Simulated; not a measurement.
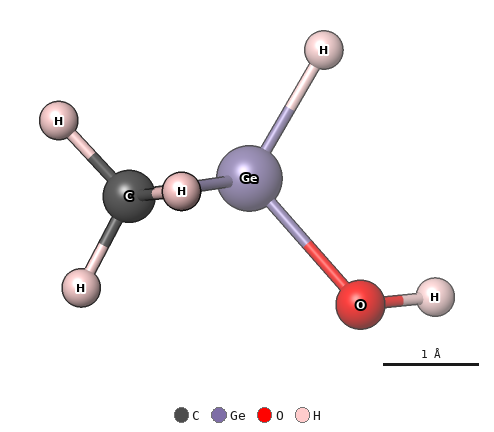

The structure as given in the input (ball-and-stick view, seen at a tilt). Sticks mark near contacts.

CH5GeO: molecular dynamics

CH5GeO, multiplicity 2, computed with UKS revPBE-d3bj/def2-SVP.

The geometry comes from this level: PBE0-D4/def2-TZVP.

### Input
```yaml
crystal:
  periodic: [false, false, false]
  atoms:
    - {symbol: C, position_ang: [-0.669713, 0.837439, -0.542820]}
    - {symbol: Ge, position_ang: [0.882153, -0.278854, -0.139010]}
    - {symbol: O, position_ang: [0.160063, -1.768925, 0.546421]}
    - {symbol: H, position_ang: [-0.349763, 1.807696, -0.923461]}
    - {symbol: H, position_ang: [-1.247630, 0.978326, 0.373273]}
    - {symbol: H, position_ang: [-1.295998, 0.347277, -1.287738]}
    - {symbol: H, position_ang: [1.802070, 0.357732, 0.953964]}
    - {symbol: H, position_ang: [0.810919, -2.337889, 0.963573]}
basis:
  gaussian: {orbitals: def2-SVP}
magnetization: {spin_polarized: true, initial_magnetization: 1}
hamiltonian: {xc: {name: revPBE}, dispersion: d3bj}
md: {timestep: 0.5 fs, n_steps: 30, ensemble: nvt_langevin, temperature: 1000, initial_velocities: maxwell_boltzmann, friction: 0.01, seed: 146}
```

Machine: 4 threads of AMD EPYC, 15 GiB of memory available, shared host.

Launch command:
```bash
dft run in.yaml --threads 4 --pin off --events-out ev --progress --plain --max-ram 10444MiB
```

### What the program printed
```
Functional definition: revPBE
  name "revPBE"
  cite "Zhang & Yang, Phys. Rev. Lett. 80, 890 (1998) doi:10.1103/PhysRevLett.80.890"
  cite "Perdew, Burke & Ernzerhof, Phys. Rev. Lett. 77, 3865 (1996) doi:10.1103/PhysRevLett.77.3865"
  parameter kappa = 1.245
  parameter beta = 0.06672455060314922
  exchange = pbe_x(kappa = kappa, mu = beta*pi^2/3)
  correlation = pbe_c(beta = beta)
942 factors; their error is unknown
mean field evaluation 1: about -59656.8300 eV, gradient 5.3e1 eV
mean field evaluation 2: about -59593.9877 eV, gradient 1.2e2 eV
mean field evaluation 4: about -59668.0250 eV, gradient 1.0e1 eV
mean field evaluation 8: about -59668.4893 eV, gradient 1.3e-1 eV
mean field evaluation 16: about -59668.4398 eV, gradient 7.3e-5 eV
mean field -59668.43982617 eV, -2192.7747188906 hartree, gradient 3.7e-5 eV, S^2 0.751254; 0 other end points of the search recorded, 0 dependent functions left out
the calculation of the forces begins
reference -59668.43986703 eV, -2192.7747203922 hartree; 26, 25 occupied and 59, 60 virtual orbitals, 942 factors
md step     0: t =     0.00 fs  T =   875.0 K  F+E_penalty+E_count = -59668.75126476 eV  E_kin = 0.904820 eV  (29 SCF iters)
these checks for a lower state are left out or cut short: starts, cluster_reference, orbital_swaps, neighbouring_geometries, increment
942 factors; their error is unknown
mean field -59668.41220344 eV, -2192.7737037739 hartree, gradient 1.1e-5 eV, S^2 0.751248; 0 other end points of the search recorded, 0 dependent functions left out
the calculation of the forces begins
reference -59668.41224436 eV, -2192.7737052776 hartree; 26, 25 occupied and 59, 60 virtual orbitals, 942 factors
md step     1: t =     0.50 fs  T =   894.9 K  F+E_penalty+E_count = -59668.72375738 eV  E_kin = 0.925368 eV  (30 SCF iters, 3 dispersion substeps)
[... from here on the SCF iterations and repeated set-up lines of each step are left out, up to the last step ...]
md step     2: t =     1.00 fs  T =   865.2 K  F+E_penalty+E_count = -59668.67480885 eV  E_kin = 0.894656 eV  (30 SCF iters, 3 dispersion substeps)
md step     3: t =     1.50 fs  T =   798.4 K  F+E_penalty+E_count = -59668.62403191 eV  E_kin = 0.825620 eV  (30 SCF iters, 3 dispersion substeps)
md step     4: t =     2.00 fs  T =   755.9 K  F+E_penalty+E_count = -59668.58670907 eV  E_kin = 0.781615 eV  (31 SCF iters, 3 dispersion substeps)
md step     5: t =     2.50 fs  T =   707.2 K  F+E_penalty+E_count = -59668.55760481 eV  E_kin = 0.731282 eV  (31 SCF iters, 3 dispersion substeps)
md step     6: t =     3.00 fs  T =   671.9 K  F+E_penalty+E_count = -59668.52700124 eV  E_kin = 0.694757 eV  (31 SCF iters, 3 dispersion substeps)
md step     7: t =     3.50 fs  T =   595.2 K  F+E_penalty+E_count = -59668.48650609 eV  E_kin = 0.615459 eV  (30 SCF iters, 3 dispersion substeps)
md step     8: t =     4.00 fs  T =   521.4 K  F+E_penalty+E_count = -59668.43529918 eV  E_kin = 0.539169 eV  (31 SCF iters, 3 dispersion substeps)
md step     9: t =     4.50 fs  T =   499.5 K  F+E_penalty+E_count = -59668.37603566 eV  E_kin = 0.516574 eV  (31 SCF iters, 3 dispersion substeps)
md step    10: t =     5.00 fs  T =   439.6 K  F+E_penalty+E_count = -59668.31248391 eV  E_kin = 0.454583 eV  (31 SCF iters, 3 dispersion substeps)
md step    11: t =     5.50 fs  T =   381.0 K  F+E_penalty+E_count = -59668.25197308 eV  E_kin = 0.394015 eV  (31 SCF iters, 3 dispersion substeps)
md step    12: t =     6.00 fs  T =   324.3 K  F+E_penalty+E_count = -59668.20291252 eV  E_kin = 0.335331 eV  (31 SCF iters, 3 dispersion substeps)
md step    13: t =     6.50 fs  T =   292.6 K  F+E_penalty+E_count = -59668.16903514 eV  E_kin = 0.302546 eV  (31 SCF iters, 3 dispersion substeps)
md step    14: t =     7.00 fs  T =   312.7 K  F+E_penalty+E_count = -59668.15313215 eV  E_kin = 0.323389 eV  (31 SCF iters, 3 dispersion substeps)
md step    15: t =     7.50 fs  T =   348.6 K  F+E_penalty+E_count = -59668.15653014 eV  E_kin = 0.360521 eV  (31 SCF iters, 3 dispersion substeps)
md step    16: t =     8.00 fs  T =   365.9 K  F+E_penalty+E_count = -59668.17357739 eV  E_kin = 0.378416 eV  (32 SCF iters, 3 dispersion substeps)
md step    17: t =     8.50 fs  T =   370.5 K  F+E_penalty+E_count = -59668.20312417 eV  E_kin = 0.383144 eV  (31 SCF iters, 3 dispersion substeps)
md step    18: t =     9.00 fs  T =   427.1 K  F+E_penalty+E_count = -59668.24145710 eV  E_kin = 0.441634 eV  (31 SCF iters, 3 dispersion substeps)
md step    19: t =     9.50 fs  T =   458.6 K  F+E_penalty+E_count = -59668.27399435 eV  E_kin = 0.474249 eV  (31 SCF iters, 3 dispersion substeps)
md step    20: t =    10.00 fs  T =   494.1 K  F+E_penalty+E_count = -59668.28741518 eV  E_kin = 0.510935 eV  (31 SCF iters, 3 dispersion substeps)
md step    21: t =    10.50 fs  T =   399.4 K  F+E_penalty+E_count = -59668.28009731 eV  E_kin = 0.412965 eV  (31 SCF iters, 3 dispersion substeps)
md step    22: t =    11.00 fs  T =   381.7 K  F+E_penalty+E_count = -59668.26003511 eV  E_kin = 0.394718 eV  (31 SCF iters, 3 dispersion substeps)
md step    23: t =    11.50 fs  T =   320.5 K  F+E_penalty+E_count = -59668.23234800 eV  E_kin = 0.331410 eV  (31 SCF iters, 3 dispersion substeps)
md step    24: t =    12.00 fs  T =   310.1 K  F+E_penalty+E_count = -59668.20761426 eV  E_kin = 0.320665 eV  (31 SCF iters, 3 dispersion substeps)
md step    25: t =    12.50 fs  T =   320.0 K  F+E_penalty+E_count = -59668.20167984 eV  E_kin = 0.330897 eV  (30 SCF iters, 3 dispersion substeps)
md step    26: t =    13.00 fs  T =   350.8 K  F+E_penalty+E_count = -59668.21902288 eV  E_kin = 0.362794 eV  (31 SCF iters, 3 dispersion substeps)
md step    27: t =    13.50 fs  T =   393.0 K  F+E_penalty+E_count = -59668.25492739 eV  E_kin = 0.406421 eV  (31 SCF iters, 3 dispersion substeps)
md step    28: t =    14.00 fs  T =   514.3 K  F+E_penalty+E_count = -59668.30517536 eV  E_kin = 0.531824 eV  (31 SCF iters, 3 dispersion substeps)
md step    29: t =    14.50 fs  T =   567.8 K  F+E_penalty+E_count = -59668.35843680 eV  E_kin = 0.587160 eV  (30 SCF iters, 3 dispersion substeps)
these checks for a lower state are left out or cut short: starts, cluster_reference, orbital_swaps, neighbouring_geometries, increment
942 factors; their error is unknown
mean field -59668.08093573 eV, -2192.7615299102 hartree, gradient 9.5e-6 eV, S^2 0.751245; 0 other end points of the search recorded, 0 dependent functions left out
the calculation of the forces begins
reference -59668.08097648 eV, -2192.7615314076 hartree; 26, 25 occupied and 59, 60 virtual orbitals, 942 factors
942 factors; their error is unknown
mean field evaluation 256: about -59668.1283 eV, gradient 8.6e-1 eV
mean field -59668.08093573 eV, -2192.7615299102 hartree, gradient 9.6e-6 eV, S^2 0.751245; 1 other end points of the search recorded, 0 dependent functions left out
the calculation of the forces begins
reference -59668.08097648 eV, -2192.7615314076 hartree; 26, 25 occupied and 59, 60 virtual orbitals, 942 factors
md step    30: t =    15.00 fs  T =   582.8 K  F+E_penalty+E_count = -59668.39255931 eV  E_kin = 0.602635 eV  (30 SCF iters, 3 dispersion substeps)
```

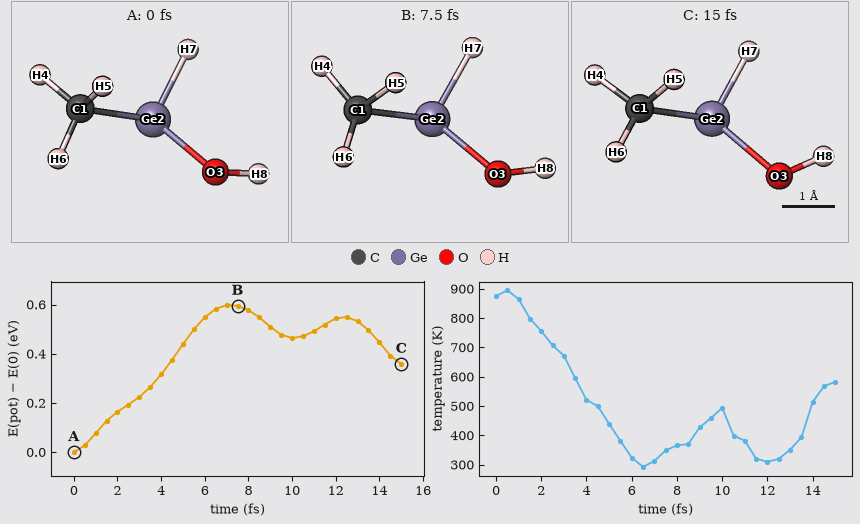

Frames of the molecular dynamics (ball-and-stick, seen at a tilt) above the curves, on which the letters mark them. The trajectory kept here has 31 frames over 15 fs. The temperature starts at 875 K, ranges from 293 to 895 K and averages 413 K over the second half. The potential energy ends 0.359 eV above its first value. After an unweighted best fit of the last frame on the first, the root-mean-square displacement is 0.20 Å, and H5 has moved furthest (0.33 Å).

```
Total energy: -59668.39260006 eV, -2192.7729833629 hartree
Atom 0 at    -0.648846     0.838438    -0.561509 Å, force    -0.550954     1.466765    -0.126987 eV/Å
Atom 1 at     0.852597    -0.277147    -0.143013 Å, force     0.432887    -2.514756    -0.922361 eV/Å
Atom 2 at     0.122297    -1.892301     0.560240 Å, force     0.111915     1.327117    -0.619770 eV/Å
Atom 3 at    -0.418675     1.861226    -0.978361 Å, force     0.260925    -0.573150     0.429100 eV/Å
Atom 4 at    -0.900946     0.922916     0.505352 Å, force    -0.851430     0.577550     0.294146 eV/Å
Atom 5 at    -1.523978     0.495353    -1.136322 Å, force     0.108888    -0.625828     0.039401 eV/Å
Atom 6 at     1.746575     0.291236     0.959523 Å, force     0.246510     0.511893     0.674275 eV/Å
Atom 7 at     0.689286    -2.133900     1.308988 Å, force     0.241259    -0.169591     0.232196 eV/Å
Dipole moment:     0.056267     0.308677     0.135742 e Å
```

### Trajectory as extended XYZ (Å, eV, eV/Å), 12 of the 31 frames kept, from step=0 to step=30
```
8
Properties=species:S:1:pos:R:3:forces:R:3 step=0 time_fs=0.0 energy=-59668.75126 temperature=875.0
C    -0.6697    0.8374   -0.5428    0.1366  -0.0721   0.0813
Ge    0.8822   -0.2789   -0.1390    0.5484   0.1556  -0.4564
O     0.1601   -1.7689    0.5464   -0.8997  -0.1718  -0.0409
H    -0.3498    1.8077   -0.9235    0.1706   0.5134  -0.2025
H    -1.2476    0.9783    0.3733   -0.3212   0.0812   0.4758
H    -1.2960    0.3473   -1.2877   -0.3399  -0.2612  -0.3989
H     1.8021    0.3577    0.9540    0.1561   0.1861   0.2285
H     0.8109   -2.3379    0.9636    0.5491  -0.4312   0.3132
8
Properties=species:S:1:pos:R:3:forces:R:3 step=3 time_fs=1.5 energy=-59668.62403 temperature=798.4
C    -0.6651    0.8415   -0.5582    1.0600  -0.2281  -0.5852
Ge    0.8792   -0.2761   -0.1388    1.0532  -0.1141  -0.1759
O     0.1628   -1.7800    0.5450   -0.5027  -0.4291   0.1977
H    -0.3315    1.8305   -0.8687    0.0117   0.4208  -0.5346
H    -1.1577    0.9412    0.3594   -1.1836   0.3651   2.2165
H    -1.3640    0.3342   -1.2070   -0.3383  -0.2088  -0.9282
H     1.8402    0.3446    0.9838   -0.2238   0.0617  -0.1213
H     0.7838   -2.3622    1.0194    0.1235   0.1325  -0.0689
8
Properties=species:S:1:pos:R:3:forces:R:3 step=5 time_fs=2.5 energy=-59668.55761 temperature=707.2
C    -0.6602    0.8438   -0.5703    0.7562   0.0219  -0.0033
Ge    0.8773   -0.2747   -0.1389    1.3534  -0.3146  -0.0254
O     0.1637   -1.7876    0.5453   -0.3021  -0.5375   0.3463
H    -0.3188    1.8541   -0.8397   -0.2073   0.0430  -0.5970
H    -1.1164    0.9228    0.3807   -0.9156   0.3651   1.8942
H    -1.4112    0.3269   -1.1595   -0.1539  -0.0209  -0.9901
H     1.8670    0.3385    1.0000   -0.4491  -0.0005  -0.3145
H     0.7654   -2.3751    1.0549   -0.0815   0.4435  -0.3101
8
Properties=species:S:1:pos:R:3:forces:R:3 step=8 time_fs=4.0 energy=-59668.43530 temperature=521.4
C    -0.6529    0.8467   -0.5868   -0.2080   0.5298   1.6611
Ge    0.8743   -0.2735   -0.1388    1.6759  -0.6001   0.1353
O     0.1643   -1.7998    0.5454   -0.1417  -0.5381   0.4659
H    -0.2986    1.8934   -0.8092   -0.6003  -0.7371  -0.5544
H    -1.0778    0.9014    0.4406   -0.1210   0.3216   0.1956
H    -1.4746    0.3190   -1.1026    0.3240   0.3761  -0.8423
H     1.9040    0.3266    1.0187   -0.7050  -0.0517  -0.5144
H     0.7418   -2.3799    1.1042   -0.2238   0.6995  -0.5468
8
Properties=species:S:1:pos:R:3:forces:R:3 step=11 time_fs=5.5 energy=-59668.25197 temperature=381.0
C    -0.6466    0.8504   -0.5971   -1.0166   0.8463   2.6529
Ge    0.8707   -0.2719   -0.1398    1.7844  -0.9378   0.2341
O     0.1619   -1.8142    0.5474   -0.2805  -0.0732   0.1743
H    -0.2855    1.9272   -0.7925   -0.8595  -1.3431  -0.4732
H    -1.0397    0.8907    0.5020    0.2700   0.3139  -1.0890
H    -1.5312    0.3282   -1.0693    0.9286   0.7479  -0.5269
H     1.9194    0.3200    1.0284   -0.8262  -0.0615  -0.5944
H     0.7207   -2.3643    1.1412   -0.0003   0.5077  -0.3777
8
Properties=species:S:1:pos:R:3:forces:R:3 step=14 time_fs=7.0 energy=-59668.15313 temperature=312.7
C    -0.6438    0.8525   -0.6034   -1.4998   0.6839   2.7990
Ge    0.8668   -0.2714   -0.1406    1.7095  -1.2996   0.1463
O     0.1584   -1.8294    0.5493   -0.5941   0.5512  -0.3670
H    -0.2857    1.9326   -0.7902   -0.8657  -1.3475  -0.4511
H    -0.9933    0.8791    0.5283    0.2143   0.3693  -1.4123
H    -1.5774    0.3466   -1.0507    1.4181   0.9303  -0.2784
H     1.9120    0.3118    1.0178   -0.7920  -0.0033  -0.5060
H     0.6983   -2.3405    1.1705    0.4095   0.1157   0.0696
8
Properties=species:S:1:pos:R:3:forces:R:3 step=16 time_fs=8.0 energy=-59668.17358 temperature=365.9
C    -0.6424    0.8528   -0.6050   -1.5646   0.3345   2.7394
Ge    0.8648   -0.2714   -0.1412    1.5594  -1.5934  -0.0208
O     0.1561   -1.8407    0.5514   -0.7760   0.9364  -0.7513
H    -0.2960    1.9180   -0.7917   -0.6934  -0.9217  -0.4996
H    -0.9540    0.8701    0.5307    0.0280   0.4170  -1.2883
H    -1.5903    0.3647   -1.0416    1.4432   0.8573  -0.2352
H     1.8919    0.3032    1.0016   -0.6599   0.0890  -0.3373
H     0.6869   -2.3219    1.1904    0.6632  -0.1190   0.3931
8
Properties=species:S:1:pos:R:3:forces:R:3 step=19 time_fs=9.5 energy=-59668.27399 temperature=458.6
C    -0.6421    0.8533   -0.6035   -1.1562  -0.3060   2.4083
Ge    0.8627   -0.2714   -0.1426    1.2357  -1.9919  -0.4094
O     0.1500   -1.8551    0.5529   -0.2963   0.7856  -0.3859
H    -0.3320    1.8854   -0.8026   -0.1941   0.1900  -0.6383
H    -0.8994    0.8637    0.5114   -0.3746   0.4731  -0.5718
H    -1.5794    0.4077   -1.0360    0.8654   0.3807  -0.3964
H     1.8540    0.2873    0.9736   -0.3554   0.2816   0.0252
H     0.6879   -2.2942    1.2345    0.2756   0.1869  -0.0317
8
Properties=species:S:1:pos:R:3:forces:R:3 step=22 time_fs=11.0 energy=-59668.26003 temperature=381.7
C    -0.6438    0.8509   -0.5949   -0.0847  -0.5071   1.8137
Ge    0.8608   -0.2719   -0.1437    0.8295  -2.3445  -0.8782
O     0.1418   -1.8674    0.5535    0.5312   0.4470   0.4749
H    -0.3703    1.8562   -0.8338    0.2509   1.1084  -0.7121
H    -0.8652    0.8638    0.4833   -0.7677   0.5651   0.5921
H    -1.5465    0.4483   -1.0306   -0.3342  -0.3831  -0.8531
H     1.8137    0.2753    0.9462    0.0320   0.5006   0.4738
H     0.7032   -2.2592    1.2839   -0.4569   0.6138  -0.9112
8
Properties=species:S:1:pos:R:3:forces:R:3 step=25 time_fs=12.5 energy=-59668.20168 temperature=320.0
C    -0.6465    0.8461   -0.5836    0.9586   0.2294   0.8504
Ge    0.8582   -0.2733   -0.1440    0.4977  -2.5880  -1.1955
O     0.1338   -1.8790    0.5538    0.9030   0.5116   0.7819
H    -0.3939    1.8493   -0.8751    0.3642   0.8939  -0.5059
H    -0.8597    0.8734    0.4619   -1.0787   0.6474   1.6650
H    -1.5168    0.4762   -1.0475   -1.2391  -0.9555  -1.1926
H     1.7827    0.2743    0.9291    0.3221   0.6451   0.8112
H     0.7072   -2.2216    1.3138   -0.7279   0.6161  -1.2144
8
Properties=species:S:1:pos:R:3:forces:R:3 step=27 time_fs=13.5 energy=-59668.25493 temperature=393.0
C    -0.6481    0.8419   -0.5742    0.9000   0.9867   0.1619
Ge    0.8560   -0.2747   -0.1438    0.3785  -2.6634  -1.2432
O     0.1291   -1.8852    0.5556    0.7722   0.7679   0.4841
H    -0.4038    1.8574   -0.9135    0.2952   0.1590  -0.1194
H    -0.8669    0.8865    0.4660   -1.1414   0.6859   1.7055
H    -1.5135    0.4920   -1.0739   -1.0784  -0.9931  -0.9779
H     1.7646    0.2782    0.9303    0.4030   0.6690   0.8983
H     0.7003   -2.1928    1.3187   -0.5290   0.3880  -0.9093
8
Properties=species:S:1:pos:R:3:forces:R:3 step=30 time_fs=15.0 energy=-59668.39256 temperature=582.8
C    -0.6488    0.8384   -0.5615   -0.5510   1.4668  -0.1270
Ge    0.8526   -0.2771   -0.1430    0.4329  -2.5148  -0.9224
O     0.1223   -1.8923    0.5602    0.1119   1.3271  -0.6198
H    -0.4187    1.8612   -0.9784    0.2609  -0.5732   0.4291
H    -0.9009    0.9229    0.5054   -0.8514   0.5776   0.2941
H    -1.5240    0.4954   -1.1363    0.1089  -0.6258   0.0394
H     1.7466    0.2912    0.9595    0.2465   0.5119   0.6743
H     0.6893   -2.1339    1.3090    0.2413  -0.1696   0.2322
```

### Results in brief

- outcome: finished
- mean temperature over the second half: 413 K
- trajectory: 30 steps, 15 fs
- ensemble: nvt_langevin
- temperature in the input: 1000 K
- time step: 0.5 fs
- potential energy (last step): −59668.3926 eV
- mean-field energy (last step): −59668.0810 eV
- dispersion energy (last step): −0.3116 eV
- ⟨S²⟩ (last step): 0.751
- SCF solution under orbital rotations (last step): stable
- largest force (length of the vector) (last step): 2.713 eV/Å
- dipole moment (last step): 1.64 D
- wall time: 11 s (CPU time 40 s)
- peak memory: 0.16 GiB

So short a trajectory is not equilibrated. The logged temperature at the start can lie below the typed one, since it is counted over all degrees of freedom. The temperature stays far from the 1000 K of the thermostat over the second half: the run isn't equilibrated.
